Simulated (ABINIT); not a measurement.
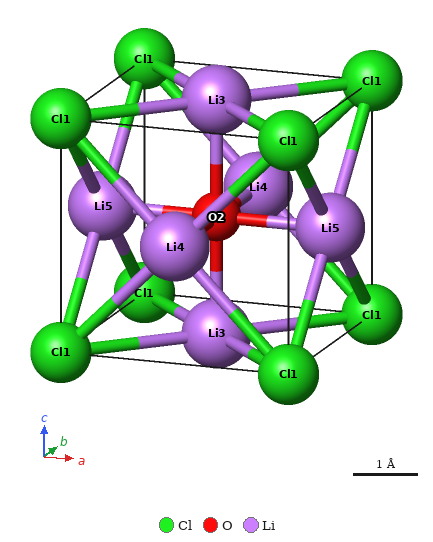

The structure (ball-and-stick view of the cell of the calculation, seen slightly off an axis; atoms are numbered from 1 in the order of the input). An atom can appear more than once, as a periodic image.

## Li3ClO: single-point calculation

System: Li3ClO (Pm-3m, 5 atoms in the cell).
Method: Kohn-Sham DFT of a periodic cell, PBEsol, PseudoDojo NC SR PBEsol v0.4.1 standard, no spin polarisation (ABINIT 10.8.3).

The structure derives from a Materials Project entry.

### Input
```
# Pseudopotentials
pp_dirpath "./"
pseudos "Cl.upf, O.upf, Li.upf"

# Structure
acell 3.83767455 3.83767455 3.83767455 Angstrom
rprim
     1.0000000000     0.0000000000     0.0000000000
     0.0000000000     1.0000000000     0.0000000000
     0.0000000000     0.0000000000     1.0000000000
ntypat 3
znucl 17 8 3
natom 5
typat 1 2 3 3 3
xred
     0.0000000000     0.0000000000     0.0000000000
     0.5000000000     0.5000000000     0.5000000000
     0.5000000000     0.5000000000     0.0000000000
     0.5000000000     0.0000000000     0.5000000000
     0.0000000000     0.5000000000     0.5000000000
chkprim 0
chksymtnons 0
tolsym 1.0e-6

# Plane-wave basis
ecut 1142.878222 eV

# k points
kptopt 1
ngkpt 5 5 5
nshiftk 1
shiftk 0.0 0.0 0.0

# Exchange and correlation
ixc -116133

# Bands and occupations
nband 15
occopt 3
tsmear 0.05 eV

# SCF cycle
nstep 100
tolvrs 1.0e-10

# Output
iomode 3
prtwf 0
prteig 0
prtebands 0
prtden 1
prtvha 1
prtvclmb 1
prtpot 1
prtelf 1
```

Command:
```bash
mpirun --bind-to none -np 4 abinit run.abi > log 2>&1
```

### What the program printed
```
.Version 10.8.3 of ABINIT
 Symmetries : space group Pm -3 m (#221); Bravais cP (primitive cubic)
================================================================================
 Values of the parameters that define the memory need of the present run
     intxc =       0    ionmov =       0      iscf =       7    lmnmax =       6
     lnmax =       6     mgfft =      45  mpssoang =       3    mqgrid =    3001
     natom =       5  nloc_mem =       1    nspden =       1   nspinor =       1
    nsppol =       1      nsym =      48    n1xccc =    2501    ntypat =       3
    occopt =       3   xclevel =       2
       mpw =        4981          nfft =       91125          nkpt =          10
================================================================================
================================================================================

--------------------------------------------------------------------------------
------------- Echo of variables that govern the present computation ------------
--------------------------------------------------------------------------------
 -outvars: echo values of preprocessed input variables --------
            acell      7.2521538599E+00  7.2521538599E+00  7.2521538599E+00 Bohr
              amu      3.54527000E+01  1.59994000E+01  6.94100000E+00
          chkprim           0
      chksymtnons           0
             ecut      4.20000000E+01 Hartree
              ixc     -116133
         kptrlatt        5    0    0      0    5    0      0    0    5
          kptrlen      3.62607693E+01
            natom           5
            nband          15
            ngfft          45      45      45
             nkpt          10
            nstep         100
             nsym          48
           ntypat           3
           occopt           3
        prtebands           0
           prteig           0
           prtelf           1
           prtpot           1
         prtvclmb           1
           prtvha           1
            prtwf           0
          spgroup         221
           tolsym      1.00000000E-06
           tolvrs      1.00000000E-10
           tsmear      1.83746611E-03 Hartree
            typat      1  2  3  3  3
           xangst      0.0000000000E+00  0.0000000000E+00  0.0000000000E+00
                       1.9188372750E+00  1.9188372750E+00  1.9188372750E+00
                       1.9188372750E+00  1.9188372750E+00  0.0000000000E+00
                       1.9188372750E+00  0.0000000000E+00  1.9188372750E+00
                       0.0000000000E+00  1.9188372750E+00  1.9188372750E+00
            xcart      0.0000000000E+00  0.0000000000E+00  0.0000000000E+00
                       3.6260769299E+00  3.6260769299E+00  3.6260769299E+00
                       3.6260769299E+00  3.6260769299E+00  0.0000000000E+00
                       3.6260769299E+00  0.0000000000E+00  3.6260769299E+00
                       0.0000000000E+00  3.6260769299E+00  3.6260769299E+00
             xred      0.0000000000E+00  0.0000000000E+00  0.0000000000E+00
                       5.0000000000E-01  5.0000000000E-01  5.0000000000E-01
                       5.0000000000E-01  5.0000000000E-01  0.0000000000E+00
                       5.0000000000E-01  0.0000000000E+00  5.0000000000E-01
                       0.0000000000E+00  5.0000000000E-01  5.0000000000E-01
            znucl       17.00000    8.00000    3.00000

================================================================================

 chkinp: Checking input parameters for consistency.

================================================================================
== DATASET  1 ==================================================================

--- !DatasetInfo
iteration_state: {dtset: 1, }
dimensions: {natom: 5, nkpt: 10, mband: 15, nsppol: 1, nspinor: 1, nspden: 1, mpw: 4981, }
cutoff_energies: {ecut:  42.0, pawecutdg:  -1.0, }
electrons: {nelect:   2.20000000E+01, charge:   0.00000000E+00, occopt:   3.00000000E+00, tsmear:   1.83746611E-03, }
meta: {optdriver: 0, ionmov: 0, optcell: 0, iscf: 7, paral_kgb: 0, }
...

 Real(R)+Recip(G) space primitive vectors, cartesian coordinates (Bohr,Bohr^-1):
 R(1)=  7.2521539  0.0000000  0.0000000  G(1)=  0.1378901  0.0000000  0.0000000
 R(2)=  0.0000000  7.2521539  0.0000000  G(2)=  0.0000000  0.1378901  0.0000000
 R(3)=  0.0000000  0.0000000  7.2521539  G(3)=  0.0000000  0.0000000  0.1378901
 Unit cell volume ucvol=  3.8141786E+02 bohr^3
 Angles (23,13,12)=  9.00000000E+01  9.00000000E+01  9.00000000E+01 degrees

 getcut: wavevector=  0.0000  0.0000  0.0000  ngfft=  45  45  45
         ecut(hartree)=     42.000   => boxcut(ratio)=   2.07968

--- Pseudopotential description ------------------------------------------------
- pspini: atom type   1  psp file is ./Cl.upf
12 -116133 2 -1 1028                          pspcod,pspxc,lmax,lloc,mmax
     nproj     2     2     2

- pspini: atom type   2  psp file is ./O.upf
12 -116133 2 -1 936                           pspcod,pspxc,lmax,lloc,mmax
     nproj     2     2     1

- pspini: atom type   3  psp file is ./Li.upf
12 -116133 1 -1 1944                          pspcod,pspxc,lmax,lloc,mmax
     nproj     2     2     0

   5.06232225E+02                                ecore*ucvol(ha*bohr**3)
--------------------------------------------------------------------------------

================================================================================

--- !BeginCycle
iteration_state: {dtset: 1, }
solver: {iscf: 7, nstep: 100, nline: 4, wfoptalg: 0, }
tolerances: {tolvrs: 1.00E-10, }
...

     iter   Etot(hartree)      deltaE(h)  residm     vres2
 ETOT  1  -54.255239273396    -5.426E+01 4.813E-02 1.963E+03
 ETOT  2  -54.093001312188     1.622E-01 1.295E-02 1.990E+03
 ETOT  3  -54.535552023354    -4.426E-01 8.459E-03 1.777E+02
 ETOT  4  -54.563480999770    -2.793E-02 1.532E-03 1.181E+00
 ETOT  5  -54.563576723156    -9.572E-05 1.206E-03 6.945E-01
 ETOT  6  -54.563695312135    -1.186E-04 4.939E-04 6.941E-03
 ETOT  7  -54.563695972434    -6.603E-07 3.763E-04 1.153E-04
 ETOT  8  -54.563695983405    -1.097E-08 1.149E-04 3.585E-06
 ETOT  9  -54.563695984266    -8.607E-10 1.103E-04 2.512E-07
 ETOT 10  -54.563695984307    -4.088E-11 3.124E-05 1.222E-09
 ETOT 11  -54.563695984306     1.286E-12 3.100E-05 3.803E-12

 At SCF step   11       vres2   =  3.80E-12 < tolvrs=  1.00E-10 =>converged.

 Compute ELF
--------------------------------------------------------------------------------

 Compute kinetic energy density

 Compute gradient of the electron density
 Electron Localization Function (ELF) [min:0;max:1]
)     Maximum=    1.0000E+00  at reduced coord.    0.0000    0.5111    0.5111
)     Minimum=    4.9516E-07  at reduced coord.    0.0000    0.0000    0.0000
   Integrated=    1.2734E+02

--------------------------------------------------------------------------------
 End of ELF section

 Cartesian components of stress tensor (hartree/bohr^3)
  sigma(1 1)=  5.63343430E-07  sigma(3 2)=  0.00000000E+00
  sigma(2 2)=  5.63343430E-07  sigma(3 1)=  0.00000000E+00
  sigma(3 3)=  5.63343430E-07  sigma(2 1)=  0.00000000E+00

--- !ResultsGS
iteration_state: {dtset: 1, }
comment   : Summary of ground state results
lattice_vectors:
- [  7.2521539,   0.0000000,   0.0000000, ]
- [  0.0000000,   7.2521539,   0.0000000, ]
- [  0.0000000,   0.0000000,   7.2521539, ]
lattice_lengths: [   7.25215,    7.25215,    7.25215, ]
lattice_angles: [ 90.000,  90.000,  90.000, ] # degrees, (23, 13, 12)
lattice_volume:   3.8141786E+02
convergence: {deltae:  1.286E-12, res2:  3.803E-12, residm:  3.100E-05, diffor: null, }
etotal    :  -5.45636960E+01
entropy   :   0.00000000E+00
fermie    :   1.58561974E-01
cartesian_stress_tensor: # hartree/bohr^3
- [  5.63343430E-07,   0.00000000E+00,   0.00000000E+00, ]
- [  0.00000000E+00,   5.63343430E-07,   0.00000000E+00, ]
- [  0.00000000E+00,   0.00000000E+00,   5.63343430E-07, ]
pressure_GPa:  -1.6574E-02
xred      :
- [  0.0000E+00,   0.0000E+00,   0.0000E+00, Cl]
- [  5.0000E-01,   5.0000E-01,   5.0000E-01,  O]
- [  5.0000E-01,   5.0000E-01,   0.0000E+00, Li]
- [  5.0000E-01,   0.0000E+00,   5.0000E-01, Li]
- [  0.0000E+00,   5.0000E-01,   5.0000E-01, Li]
cartesian_forces: # hartree/bohr
- [ -0.00000000E+00,  -0.00000000E+00,  -0.00000000E+00, ]
- [ -0.00000000E+00,  -0.00000000E+00,  -0.00000000E+00, ]
- [ -0.00000000E+00,  -0.00000000E+00,  -0.00000000E+00, ]
- [ -0.00000000E+00,  -0.00000000E+00,  -0.00000000E+00, ]
- [ -0.00000000E+00,  -0.00000000E+00,  -0.00000000E+00, ]
force_length_stats: {min:   0.00000000E+00, max:   0.00000000E+00, mean:   0.00000000E+00, }
...

 Integrated electronic density in atomic spheres:
 ------------------------------------------------
 Atom  Sphere_radius  Integrated_density
    1        2.00000          5.11181643
    2        2.00000          6.20800272
    3        2.00000          2.35460368
    4        2.00000          2.35460368
    5        2.00000          2.35460368
================================================================================

 ----iterations are completed or convergence reached----

 Mean square residual over all n,k,spin=   49.926E-08; max=  31.002E-06
 reduced coordinates (array xred) for    5 atoms
       0.000000000000      0.000000000000      0.000000000000
       0.500000000000      0.500000000000      0.500000000000
       0.500000000000      0.500000000000      0.000000000000
       0.500000000000      0.000000000000      0.500000000000
       0.000000000000      0.500000000000      0.500000000000
 rms dE/dt=  0.0000E+00; max dE/dt=  0.0000E+00; dE/dt below (all hartree)
    1       0.000000000000      0.000000000000      0.000000000000
    2       0.000000000000      0.000000000000      0.000000000000
    3       0.000000000000      0.000000000000      0.000000000000
    4       0.000000000000      0.000000000000      0.000000000000
    5       0.000000000000      0.000000000000      0.000000000000

 cartesian coordinates (angstrom) at end:
    1      0.00000000000000     0.00000000000000     0.00000000000000
    2      1.91883727500000     1.91883727500000     1.91883727500000
    3      1.91883727500000     1.91883727500000     0.00000000000000
    4      1.91883727500000     0.00000000000000     1.91883727500000
    5      0.00000000000000     1.91883727500000     1.91883727500000

 cartesian forces (hartree/bohr) at end:
    1     -0.00000000000000    -0.00000000000000    -0.00000000000000
    2     -0.00000000000000    -0.00000000000000    -0.00000000000000
    3     -0.00000000000000    -0.00000000000000    -0.00000000000000
    4     -0.00000000000000    -0.00000000000000    -0.00000000000000
    5     -0.00000000000000    -0.00000000000000    -0.00000000000000
 frms,max,avg= 0.0000000E+00 0.0000000E+00   0.000E+00  0.000E+00  0.000E+00 h/b

 cartesian forces (eV/Angstrom) at end:
    1     -0.00000000000000    -0.00000000000000    -0.00000000000000
    2     -0.00000000000000    -0.00000000000000    -0.00000000000000
    3     -0.00000000000000    -0.00000000000000    -0.00000000000000
    4     -0.00000000000000    -0.00000000000000    -0.00000000000000
    5     -0.00000000000000    -0.00000000000000    -0.00000000000000
 frms,max,avg= 0.0000000E+00 0.0000000E+00   0.000E+00  0.000E+00  0.000E+00 e/A
 length scales=  7.252153859866  7.252153859866  7.252153859866 bohr
              =  3.837674550000  3.837674550000  3.837674550000 angstroms
 Fermi (or HOMO) energy (hartree) =   0.15856   Average Vxc (hartree)=  -0.34952
 Eigenvalues (hartree) for nkpt=  10  k points:
 kpt#   1, nband= 15, wtk=  0.00800, kpt=  0.0000  0.0000  0.0000 (reduced coord)
  -1.51100   -1.50787   -1.50787   -0.49678   -0.46124   -0.05442   -0.05442   -0.05442
   0.04034    0.04034    0.04034    0.24238    0.31348    0.31348    0.50144
      occupation numbers for kpt#   1
   2.00000    2.00000    2.00000    2.00000    2.00000    2.00000    2.00000    2.00000
   2.00000    2.00000    2.00000    0.00000    0.00000    0.00000    0.00000
 prteigrs : prtvol=0 or 1, do not print more k-points.

--- !EnergyTerms
iteration_state     : {dtset: 1, }
comment             : Components of total free energy in Hartree
kinetic             :  3.24010286060756E+01
hartree             :  1.17861348933424E+01
xc                  : -1.36345767711722E+01
Ewald energy        : -3.44969586597332E+01
psp_core            :  1.32723785253301E+00
local_psp           : -3.80390559440906E+01
non_local_psp       : -1.39075059612608E+01
internal            : -5.45636959843057E+01
'-kT*entropy'       :  1.72324736647990E-15
total_energy        : -5.45636959843057E+01
total_energy_eV     : -1.48475380643723E+03
band_energy         : -1.11239762864794E+01
...

 Cartesian components of stress tensor (hartree/bohr^3)
  sigma(1 1)=  5.63343430E-07  sigma(3 2)=  0.00000000E+00
  sigma(2 2)=  5.63343430E-07  sigma(3 1)=  0.00000000E+00
  sigma(3 3)=  5.63343430E-07  sigma(2 1)=  0.00000000E+00

-Cartesian components of stress tensor (GPa)         [Pressure= -1.6574E-02 GPa]
- sigma(1 1)=  1.65741359E-02  sigma(3 2)=  0.00000000E+00
- sigma(2 2)=  1.65741359E-02  sigma(3 1)=  0.00000000E+00
- sigma(3 3)=  1.65741359E-02  sigma(2 1)=  0.00000000E+00

== END DATASET(S) ==============================================================
================================================================================

 -outvars: echo values of variables after computation  --------
            acell      7.2521538599E+00  7.2521538599E+00  7.2521538599E+00 Bohr
           etotal     -5.4563695984E+01
            fcart     -0.0000000000E+00 -0.0000000000E+00 -0.0000000000E+00
                      -0.0000000000E+00 -0.0000000000E+00 -0.0000000000E+00
                      -0.0000000000E+00 -0.0000000000E+00 -0.0000000000E+00
                      -0.0000000000E+00 -0.0000000000E+00 -0.0000000000E+00
                      -0.0000000000E+00 -0.0000000000E+00 -0.0000000000E+00
           strten      5.6334343020E-07  5.6334343020E-07  5.6334343020E-07
                       0.0000000000E+00  0.0000000000E+00  0.0000000000E+00
           xangst      0.0000000000E+00  0.0000000000E+00  0.0000000000E+00
                       1.9188372750E+00  1.9188372750E+00  1.9188372750E+00
                       1.9188372750E+00  1.9188372750E+00  0.0000000000E+00
                       1.9188372750E+00  0.0000000000E+00  1.9188372750E+00
                       0.0000000000E+00  1.9188372750E+00  1.9188372750E+00
             xred      0.0000000000E+00  0.0000000000E+00  0.0000000000E+00
                       5.0000000000E-01  5.0000000000E-01  5.0000000000E-01
                       5.0000000000E-01  5.0000000000E-01  0.0000000000E+00
                       5.0000000000E-01  0.0000000000E+00  5.0000000000E-01
                       0.0000000000E+00  5.0000000000E-01  5.0000000000E-01
 Calculation completed.
```

### Results in brief

| quantity | value |
| --- | --- |
| outcome | converged |
| space group (tolerance 0.01 Å) | Pm-3m (221) |
| electrons treated | 22 |
| free energy | −1484.7538 eV |
| Fermi energy | 4.315 eV |
| gap on the k-point mesh | 5.01 eV |
| pressure | −0.02 GPa |
| largest force (length of the vector) | under 0.001 eV/Å |
| hardware | 4 threads of Arm Neoverse V2, 24 GiB of memory available, shared host |
| wall time | 8.9 s (CPU time 35 s) |
| peak memory | 0.32 GiB |
